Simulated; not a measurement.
## Single-point calculation, with input and output: C₂H₃OS (charge −1)

C₂H₃OS, charge −1, computed with RHF-CCSD(T), frozen core/def2-TZVPPD.

The geometry comes from this level: PBE0-D4/def2-TZVPD.

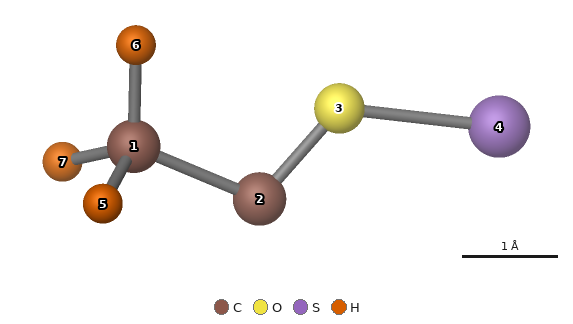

Fig. 1: The structure (ball-and-stick view, seen at a tilt; atoms are numbered from 1 in the order of the input). Bond lengths as drawn: C–C 1.52 Å, C–H 1.10 Å, C–O 1.27 Å and O–S 1.76 Å.

Input file
```yaml
crystal:
  periodic: [false, false, false]
  atoms:
    - {symbol: C, position_ang: [-0.129705, 0.650619, 0.013840]}
    - {symbol: C, position_ang: [0.474718, -0.741930, 0.032087]}
    - {symbol: O, position_ang: [1.712070, -0.607163, 0.294318]}
    - {symbol: S, position_ang: [2.814835, -1.974816, 0.416172]}
    - {symbol: H, position_ang: [-0.945548, 0.676533, 0.745902]}
    - {symbol: H, position_ang: [0.584105, 1.463555, 0.219137]}
    - {symbol: H, position_ang: [-0.599766, 0.804697, -0.964657]}
basis:
  gaussian: {orbitals: "def2-TZVPPD.json"}
total_charge: -1
correlation: {method: ccsd_t}
```

Machine: 2 threads of Intel Xeon @ 2.50GHz, 11 GiB of memory available, shared host.

Run as:
```bash
dft run in.yaml --threads 2 --pin off --events-out ev --progress --plain --max-ram 4352MiB
```

What the program printed
```
Functional definition: HF
  name "HF"
  cite "Fock, Z. Phys. 61, 126 (1930) doi:10.1007/BF01340294"
  parent pbe
  exchange = exact_x
  correlation = 0
1274 factors; integrals over basis functions are off by at most 9.8e-4 eV
mean field evaluation 1: about -14958.8629 eV, gradient 3.3e1 eV
mean field evaluation 2: about -14959.0491 eV, gradient 3.3e1 eV
mean field evaluation 4: about -14962.2713 eV, gradient 4.4e0 eV
mean field evaluation 8: about -14962.3817 eV, gradient 5.3e-1 eV
mean field evaluation 16: about -14962.3841 eV, gradient 2.0e-6 eV
mean field evaluation 32: about -14953.6215 eV, gradient 7.3e0 eV
mean field evaluation 64: about -14954.2312 eV, gradient 3.2e-1 eV
mean field evaluation 96: about -14955.0729 eV, gradient 7.9e-2 eV
mean field -14962.38410806 eV, -549.8574741030 hartree, gradient 2.0e-6 eV, S^2 0.000000; 0 other end points of the search recorded, 0 dependent functions left out; unrestricted orbitals would lower it
8 core orbitals not correlated: weight in the atoms' cores, before any rotation towards them, 1.000 or more for the frozen orbitals, at most 0.000 for the correlated occupied ones
reference -14962.38410806 eV, -549.8574741030 hartree; 12, 12 occupied and 196, 196 virtual orbitals, 1274 factors
second order -19.98549695 eV of doubles, -0.00000000 eV of singles
cycle   1  -20.20653678 eV  change   -2.2e-1 eV  update   1.3e-1
cycle   2  -20.80613940 eV  change   -6.0e-1 eV  update   4.3e-2
cycle   3  -20.98697716 eV  change   -1.8e-1 eV  update   2.9e-2
cycle   4  -20.97070314 eV  change    1.6e-2 eV  update   1.1e-2
cycle   5  -20.96757324 eV  change    3.1e-3 eV  update   6.6e-3
cycle   6  -20.97073840 eV  change   -3.2e-3 eV  update   2.8e-3
cycle   7  -20.97030957 eV  change    4.3e-4 eV  update   1.4e-3
cycle   8  -20.97031152 eV  change   -1.9e-6 eV  update   5.2e-4
cycle   9  -20.97059319 eV  change   -2.8e-4 eV  update   2.2e-4
cycle  10  -20.97068350 eV  change   -9.0e-5 eV  update   9.5e-5
cycle  11  -20.97059536 eV  change    8.8e-5 eV  update   4.1e-5
cycle  12  -20.97061107 eV  change   -1.6e-5 eV  update   2.0e-5
```

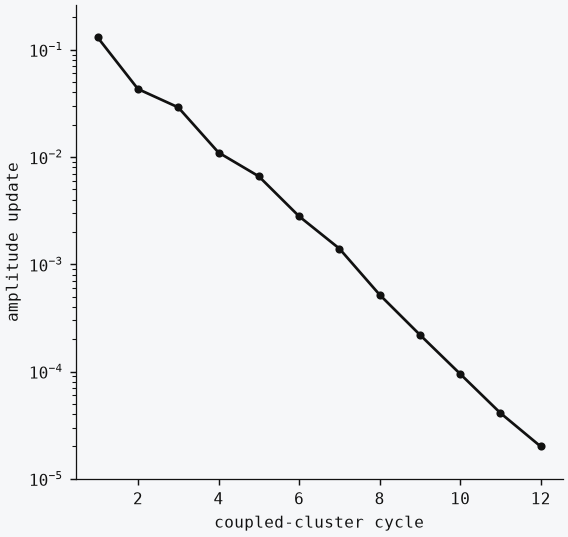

Fig. 2: Convergence of the coupled-cluster equations: amplitude update against the coupled-cluster cycle. The residual falls at every step.

```
perturbative correction -1.01011123 eV, -0.0371209031 hartree
Total energy: -14984.36483036 eV, -550.6652507485 hartree
```

Key numbers

```csv
quantity,value
outcome,converged
total energy,−14984.3648 eV
mean-field energy,−14962.3841 eV
CCSD correlation,−20.9706 eV
(T) correction,−1.0101 eV
T1 diagnostic,0.022
SCF solution under orbital rotations,stable within restricted orbitals
wall time,86 s (CPU time 2.8 min)
peak memory,3.2 GiB
```
